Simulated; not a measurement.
**CH3Al (singlet): one geometry, many settings at distance Al1–H3 = 1.906 Å**

Aim: run CH3Al (singlet) at one geometry under a spread of methods and options, and see what each costs and gives.

Computed with an electronic-structure code, Gaussian basis. Level: the settings change from run to run.

23 further runs of the same task are left out: 2 for a known fault of the program, 16 that didn't finish, 5 set aside as unsound or not needed.

### 1 The system

The geometry derives from a PBE0/def2-TZVP stationary point (not a proven minimum). One bond is set to the value named and the two fragments are kept rigid.

5 atoms, charge 0, spin multiplicity 1.

Atoms are counted from 1 here; the program's logs count them from 0.

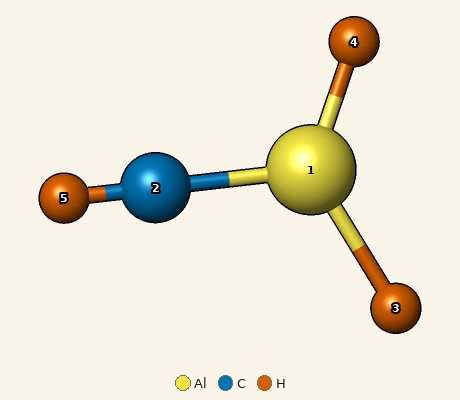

The structure; aluminium yellow, carbon blue, hydrogen orange; atoms are numbered from 1 in the order of the file.

Coordinates:

```xyz
5
charge 0, multiplicity 1
Al    0.00000   -0.00702    0.56209
C     0.00000   -0.00702   -1.28296
H     0.00000    1.71803    1.37268
H     0.00000   -1.43949    1.23520
H     0.00000   -0.00702   -2.36665
```

### 2 CISD/cc-pVDZ

Input file in.yaml:

```yaml
crystal:
  periodic: [false, false, false]
  atoms:
    - {symbol: Al, position_ang: [0.000000, -0.007019, 0.562090]}
    - {symbol: C, position_ang: [0.000000, -0.007019, -1.282957]}
    - {symbol: H, position_ang: [0.000000, 1.718026, 1.372680]}
    - {symbol: H, position_ang: [0.000000, -1.439495, 1.235204]}
    - {symbol: H, position_ang: [0.000000, -0.007019, -2.366646]}
basis:
  gaussian: {orbitals: cc-pVDZ}
correlation: {active_space: {ras: {orbitals: [5, 0, 36], electrons: 10, max_holes: 2, max_particles: 2}, fixed_orbitals: true}}
accuracy: high
```

On the command line:

```
$ dft run in.yaml --threads 1 --pin off --events-out ev --progress --plain --max-ram 2393MiB
```

What it wrote:

```text
Functional definition: HF
  name "HF"
  cite "Fock, Z. Phys. 61, 126 (1930) doi:10.1007/BF01340294"
  parent pbe
  exchange = exact_x
  correlation = 0
992 factors; integrals over basis functions are off by at most 3.2e-9 eV
mean field evaluation 1: about -7654.8549 eV, gradient 1.4e1 eV
mean field evaluation 2: about -7654.8587 eV, gradient 1.4e1 eV
mean field evaluation 4: about -7656.0452 eV, gradient 1.9e0 eV
mean field evaluation 8: about -7656.0708 eV, gradient 9.3e-5 eV
mean field evaluation 16: about -7655.0127 eV, gradient 2.0e-2 eV
mean field evaluation 32: about -7655.9838 eV, gradient 1.3e0 eV
mean field -7656.07077315 eV, -281.3554114422 hartree, gradient 1.7e-8 eV, S^2 0.000000; 6 other end points of the search recorded, 0 dependent functions left out
reference -7656.07077315 eV, -281.3554114422 hartree; 11, 11 occupied and 36, 36 virtual orbitals, 992 factors
state -7661.36945700 eV, -281.5501344821 hartree
Total energy: -7661.36945700 eV, -281.5501344821 hartree
```

Run time: 1.5 s. Hardware: 1 thread of Arm Neoverse V1, shared host.

From the report: 24,101 determinants.

### 3 CCSD(T) on UHF/6-31G

in.yaml, as its differences from that of step 2:

```diff
@@ -9,4 +9,5 @@
 basis:
-  gaussian: {orbitals: cc-pVDZ}
-correlation: {active_space: {ras: {orbitals: [5, 0, 36], electrons: 10, max_holes: 2, max_particles: 2}, fixed_orbitals: true}}
-accuracy: high
+  gaussian: {orbitals: 6-31G}
+magnetization: {spin_polarized: true, initial_magnetization: 0}
+hamiltonian: {pseudopotentials: {relativity: none}}
+correlation: {method: ccsd_t, electrons: outside_noble_gas}
```

The command is unchanged.

What it wrote, shortened:

```text
Functional definition: HF
  name "HF"
  cite "Fock, Z. Phys. 61, 126 (1930) doi:10.1007/BF01340294"
  parent pbe
[...]
361 factors; integrals over basis functions are off by at most 2.6e-4 eV
[...]
mean field -7655.42725884 eV, -281.3317627273 hartree, gradient 1.1e-6 eV, S^2 0.957511; 13 other end points of the search recorded, 0 dependent functions left out
determinant -7655.42725884 eV, -281.3317627273 hartree, with singles and doubles -7658.87218926 eV, -281.4583615853 hartree
determinant -7655.39545290 eV, -281.3305938808 hartree, with singles and doubles -7658.85966349 eV, -281.4579012716 hartree
determinant -7655.42725884 eV, -281.3317627273 hartree, with singles and doubles -7659.03424396 eV, -281.4643169856 hartree
determinant -7655.39545290 eV, -281.3305938808 hartree, with singles and doubles -7659.01344583 eV, -281.4635526684 hartree
determinant -7654.60917469 eV, -281.3016986893 hartree, with singles and doubles -7658.31612069 eV, -281.4379264424 hartree
determinant -7653.48310848 eV, -281.2603165193 hartree, with singles and doubles -7656.85638545 eV, -281.3842821618 hartree
6 core orbitals not correlated: weight in the atoms' cores, before any rotation towards them, 1.000 or more for the frozen orbitals, at most 0.000 for the correlated occupied ones
reference -7655.42725884 eV, -281.3317627273 hartree; 5, 5 occupied and 17, 17 virtual orbitals, 361 factors
second order -2.45195433 eV of doubles, -0.00000000 eV of singles
cycle   1  -3.60698535 eV  change   -2.3e-7 eV  update   2.3e-6
perturbative correction -0.22333381 eV, -0.0082073663 hartree
WARN: the results are in doubt because among natural orbitals full CI differs from the method by +1.342 eV
Total energy: -7659.25757800 eV, -281.4725243604 hartree
In doubt: among natural orbitals full CI differs from the method by +1.342 eV
```

Wall time 1.9 s (1 thread of Arm Neoverse V1, shared host).

From the report: ⟨S²⟩ of the determinant 0.958 (pure singlet: 0.00); correlation -3.8303 eV; T1 0.030; largest double amplitude 0.22. The determinant is far from a pure spin state, so its energy mixes those of several spin states (harmless only where they are near-degenerate, as at dissociation). The program marks this result as in doubt; its last lines say why.

### 4 BCCD(T) on UHF/def2-SVP

in.yaml, as its differences from that of step 3:

```diff
@@ -9,5 +9,6 @@
 basis:
-  gaussian: {orbitals: 6-31G}
+  gaussian: {orbitals: def2-SVP}
 magnetization: {spin_polarized: true, initial_magnetization: 0}
 hamiltonian: {pseudopotentials: {relativity: none}}
-correlation: {method: ccsd_t, electrons: outside_noble_gas}
+correlation: {method: bccd_t, electrons: valence}
+scf: {lower_state_search: off}
```

The command is unchanged.

What it wrote, shortened:

```text
Functional definition: HF
  name "HF"
  cite "Fock, Z. Phys. 61, 126 (1930) doi:10.1007/BF01340294"
  parent pbe
[...]
461 factors; integrals over basis functions are off by at most 1.3e-3 eV
[...]
mean field -7653.10361219 eV, -281.2463702880 hartree, gradient 3.1e-6 eV, S^2 0.000000; 0 other end points of the search recorded, 0 dependent functions left out
6 core orbitals not correlated: weight in the atoms' cores, before any rotation towards them, 1.000 or more for the frozen orbitals, at most 0.000 for the correlated occupied ones
reference -7653.10361219 eV, -281.2463702880 hartree; 5, 5 occupied and 36, 36 virtual orbitals, 461 factors
second order -4.53436734 eV of doubles, -0.00000000 eV of singles
cycle   1  -5.26379266 eV  change   -7.3e-1 eV  update   7.7e-2
[...]
cycle  15  -5.61447767 eV  change    9.6e-6 eV  update   5.3e-6
perturbative correction -0.18301353 eV, -0.0067256233 hartree
Total energy: -7658.90110340 eV, -281.4594241602 hartree
Checks for a lower state left out: stability, starts, cluster_reference, orbital_swaps, neighbouring_geometries, increment
```

Wall time 1.3 s (1 thread of Arm Neoverse V1, shared host).

From the report: ⟨S²⟩ of the determinant 0.000 (pure singlet: 0.00); correlation -5.7975 eV; largest double amplitude 0.13.

### 5 MP2 on UHF/STO-3G

in.yaml, as its differences from that of step 4:

```diff
@@ -9,6 +9,4 @@
 basis:
-  gaussian: {orbitals: def2-SVP}
+  gaussian: {orbitals: STO-3G}
 magnetization: {spin_polarized: true, initial_magnetization: 0}
-hamiltonian: {pseudopotentials: {relativity: none}}
-correlation: {method: bccd_t, electrons: valence}
-scf: {lower_state_search: off}
+correlation: {method: mp2, electrons: outside_noble_gas}
```

The command is unchanged.

What it wrote, shortened:

```text
Functional definition: HF
  name "HF"
  cite "Fock, Z. Phys. 61, 126 (1930) doi:10.1007/BF01340294"
  parent pbe
[...]
194 factors; integrals over basis functions are off by at most 5.6e-5 eV
[...]
mean field -7563.33398374 eV, -277.9473972904 hartree, gradient 8.4e-6 eV, S^2 0.979185; 13 other end points of the search recorded, 0 dependent functions left out
6 core orbitals not correlated: weight in the atoms' cores, before any rotation towards them, 0.999 or more for the frozen orbitals, at most 0.000 for the correlated occupied ones
reference -7563.33398374 eV, -277.9473972904 hartree; 5, 5 occupied and 6, 6 virtual orbitals, 194 factors
second order -1.64542567 eV of doubles, -0.00000000 eV of singles
Total energy: -7564.97940941 eV, -278.0078655686 hartree
```

Run time: 0.3 s. Hardware: 1 thread of Arm Neoverse V1, shared host.

From the report: ⟨S²⟩ of the determinant 0.979 (pure singlet: 0.00). The determinant is far from a pure spin state, so its energy mixes those of several spin states (harmless only where they are near-degenerate, as at dissociation).

### 6 HF/STO-3G

in.yaml, as its differences from that of step 5:

```diff
@@ -11,2 +11,4 @@
 magnetization: {spin_polarized: true, initial_magnetization: 0}
-correlation: {method: mp2, electrons: outside_noble_gas}
+hamiltonian: {xc: hf}
+accuracy: high
+output: {orbitals: {seedname: orbitals}}
```

Same command.

What it wrote:

```text
Functional definition: HF
  name "HF"
  cite "Fock, Z. Phys. 61, 126 (1930) doi:10.1007/BF01340294"
  parent pbe
  exchange = exact_x
  correlation = 0
287 factors; integrals over basis functions are off by at most 2.1e-8 eV
mean field evaluation 1: about -7561.1052 eV, gradient 9.7e0 eV
mean field evaluation 2: about -7561.1003 eV, gradient 9.7e0 eV
mean field evaluation 4: about -7562.0456 eV, gradient 6.5e-1 eV
mean field evaluation 8: about -7562.0490 eV, gradient 2.3e-6 eV
mean field evaluation 16: about -7563.3343 eV, gradient 4.8e-3 eV
mean field evaluation 32: about -7563.1846 eV, gradient 1.7e0 eV
mean field evaluation 64: about -7562.2276 eV, gradient 6.6e0 eV
mean field evaluation 96: about -7563.3198 eV, gradient 4.7e-2 eV
mean field -7563.33409514 eV, -277.9474013844 hartree, gradient 1.7e-8 eV, S^2 0.979186; 5 other end points of the search recorded, 0 dependent functions left out
reference -7563.33409514 eV, -277.9474013844 hartree; 11, 11 occupied and 6, 6 virtual orbitals, 287 factors
Total energy: -7563.33409514 eV, -277.9474013844 hartree
```

It took 0.21 s on 1 thread of Arm Neoverse V1, shared host.

From the report: ⟨S²⟩ of the determinant 0.979 (pure singlet: 0.00). The determinant is far from a pure spin state, so its energy mixes those of several spin states (harmless only where they are near-degenerate, as at dissociation).

### 7 BCCD on RHF/def2-mTZVP

in.yaml, as its differences from that of step 6:

```diff
@@ -9,6 +9,5 @@
 basis:
-  gaussian: {orbitals: STO-3G}
-magnetization: {spin_polarized: true, initial_magnetization: 0}
-hamiltonian: {xc: hf}
-accuracy: high
-output: {orbitals: {seedname: orbitals}}
+  gaussian: {orbitals: def2-mTZVP}
+magnetization: {spin_polarized: false}
+correlation: {method: bccd, electrons: outside_noble_gas}
+output: {forces: true}
```

Same command.

What it wrote, shortened:

```text
Functional definition: HF
  name "HF"
  cite "Fock, Z. Phys. 61, 126 (1930) doi:10.1007/BF01340294"
  parent pbe
[...]
476 factors; integrals over basis functions are off by at most 1.2e-3 eV
[...]
mean field -7656.26825545 eV, -281.3626687827 hartree, gradient 3.5e-6 eV, S^2 0.000000; 6 other end points of the search recorded, 0 dependent functions left out; unrestricted orbitals would lower it
determinant -7656.26825545 eV, -281.3626687827 hartree, with singles and doubles -7661.39016430 eV, -281.5508954611 hartree
determinant -7655.25256438 eV, -281.3253428244 hartree, with singles and doubles -7660.28428092 eV, -281.5102549965 hartree
6 core orbitals not correlated: weight in the atoms' cores, before any rotation towards them, 1.000 or more for the frozen orbitals, at most 0.000 for the correlated occupied ones
reference -7656.26825545 eV, -281.3626687827 hartree; 5, 5 occupied and 39, 39 virtual orbitals, 476 factors
second order -4.11527582 eV of doubles, -0.00000000 eV of singles
cycle   1  -5.09269899 eV  change   -1.1e-1 eV  update   2.3e-2
[...]
cycle  16  -5.11171195 eV  change    1.0e-7 eV  update   4.3e-7
[...]
Total energy: -7661.37996739 eV, -281.5505207319 hartree
Atom 0 at     0.000000    -0.007019     0.562090 Å, force     0.000000     2.004969     1.049387 eV/Å
Atom 1 at     0.000000    -0.007019    -1.282957 Å, force    -0.000000     0.056820    -0.192795 eV/Å
Atom 2 at     0.000000     1.718026     1.372680 Å, force     0.000000    -2.056877    -0.970631 eV/Å
Atom 3 at     0.000000    -1.439495     1.235204 Å, force     0.000000    -0.010486     0.084554 eV/Å
Atom 4 at     0.000000    -0.007019    -2.366646 Å, force     0.000000     0.005574     0.029485 eV/Å
Dipole moment:    -0.000000    -0.088768    -0.170028 e Å
```

Wall time 2.2 s (1 thread of Arm Neoverse V1, shared host).

From the report: correlation -5.1117 eV; largest double amplitude 0.13.

### 8 HF/cc-pVDZ

in.yaml, as its differences from that of step 7:

```diff
@@ -9,5 +9,6 @@
 basis:
-  gaussian: {orbitals: def2-mTZVP}
+  gaussian: {orbitals: cc-pVDZ}
 magnetization: {spin_polarized: false}
-correlation: {method: bccd, electrons: outside_noble_gas}
-output: {forces: true}
+hamiltonian: {xc: hf}
+accuracy: high
+output: {forces: true, orbitals: {seedname: orbitals}}
```

Launched as before.

What it wrote, shortened:

```text
Functional definition: HF
  name "HF"
  cite "Fock, Z. Phys. 61, 126 (1930) doi:10.1007/BF01340294"
  parent pbe
[...]
992 factors; integrals over basis functions are off by at most 3.2e-9 eV
[...]
mean field -7656.07077315 eV, -281.3554114422 hartree, gradient 1.7e-8 eV, S^2 0.000000; 0 other end points of the search recorded, 0 dependent functions left out
[...]
reference -7656.07077315 eV, -281.3554114422 hartree; 11, 11 occupied and 36, 36 virtual orbitals, 992 factors
Total energy: -7656.07077315 eV, -281.3554114422 hartree
Atom 0 at     0.000000    -0.007019     0.562090 Å, force    -0.000000     2.128168     1.472817 eV/Å
Atom 1 at     0.000000    -0.007019    -1.282957 Å, force     0.000000     0.118917    -0.642324 eV/Å
Atom 2 at     0.000000     1.718026     1.372680 Å, force     0.000000    -2.399404    -1.074339 eV/Å
Atom 3 at     0.000000    -1.439495     1.235204 Å, force     0.000000     0.170451     0.099980 eV/Å
Atom 4 at     0.000000    -0.007019    -2.366646 Å, force    -0.000000    -0.018132     0.143865 eV/Å
Dipole moment:     0.000000    -0.120899    -0.226504 e Å
```

Run time: 1.1 s. Hardware: 1 thread of Arm Neoverse V1, shared host.

### 9 BCCD(T)/6-31G*

in.yaml, as its differences from that of step 8:

```diff
@@ -9,6 +9,6 @@
 basis:
-  gaussian: {orbitals: cc-pVDZ}
-magnetization: {spin_polarized: false}
-hamiltonian: {xc: hf}
-accuracy: high
-output: {forces: true, orbitals: {seedname: orbitals}}
+  gaussian: {orbitals: "6-31G*"}
+magnetization: {spin_polarized: true, initial_magnetization: 0}
+hamiltonian: {xc: {name: PBE}}
+correlation: {method: bccd_t, electrons: outside_noble_gas}
+scf: {lower_state_search: light}
```

Launched as before.

What it wrote, shortened:

```text
Functional definition: PBE
  name "PBE"
  cite "Perdew, Burke & Ernzerhof, Phys. Rev. Lett. 77, 3865 (1996) doi:10.1103/PhysRevLett.77.3865"
  parent pbe
[...]
403 factors; integrals over basis functions are off by at most 8.6e-4 eV
[...]
mean field -7672.03781726 eV, -281.9421894904 hartree, gradient 1.4e-6 eV, S^2 0.908954; 9 other end points of the search recorded, 0 dependent functions left out
6 core orbitals not correlated: weight in the atoms' cores, before any rotation towards them, 1.000 or more for the frozen orbitals, at most 0.000 for the correlated occupied ones
reference -7655.82318889 eV, -281.3463128883 hartree; 5, 5 occupied and 29, 29 virtual orbitals, 403 factors
second order -4.08668603 eV of doubles, -0.36638634 eV of singles
cycle   1  -4.88270374 eV  change   -4.3e-1 eV  update   6.9e-2
[...]
cycle  21  -5.28329157 eV  change    2.6e-6 eV  update   8.8e-7
perturbative correction -0.22650995 eV, -0.0083240869 hartree
WARN: the results are in doubt because among natural orbitals full CI differs from the method by +0.850 eV
Total energy: -7661.33299040 eV, -281.5487943593 hartree
In doubt: among natural orbitals full CI differs from the method by +0.850 eV
```

It took 9 s on 1 thread of Arm Neoverse V1, shared host.

From the report: ⟨S²⟩ of the determinant 0.909 (pure singlet: 0.00); correlation -5.5098 eV; largest double amplitude 0.13. The determinant is far from a pure spin state, so its energy mixes those of several spin states (harmless only where they are near-degenerate, as at dissociation). Mind the lines of doubt at the end of the log.

### 10 The runs in one table

 † marks a result that the program doubts.

```csv
level,correlated,functions,energy (eV),time
CISD/cc-pVDZ,outside noble gas,47,-7661.3695,1.5 s
CCSD(T) on UHF/6-31G †,outside noble gas,28,-7659.2576,1.9 s
BCCD(T) on UHF/def2-SVP,valence,47,-7658.9011,1.3 s
MP2 on UHF/STO-3G,outside noble gas,17,-7564.9794,0.3 s
HF/STO-3G,,17,-7563.3341,0.21 s
BCCD on RHF/def2-mTZVP,outside noble gas,50,-7661.3800,2.2 s
HF/cc-pVDZ,,47,-7656.0708,1.1 s
BCCD(T)/6-31G* (on PBE orbitals) †,outside noble gas,40,-7661.3330,9 s
```

### 11 Outcome

| quantity | value |
| --- | --- |
| runs | 8 |
| quickest | HF/STO-3G, 0.21 s |
| slowest | BCCD(T)/6-31G* (on PBE orbitals) †, 9 s |

**Reading.** Total energies in different bases, with other cores or another treatment of relativity can't be set against each other. BCCD(T)/6-31G* (on PBE orbitals) † took 43 times as long as HF/STO-3G; the jobs differ in more than the method.
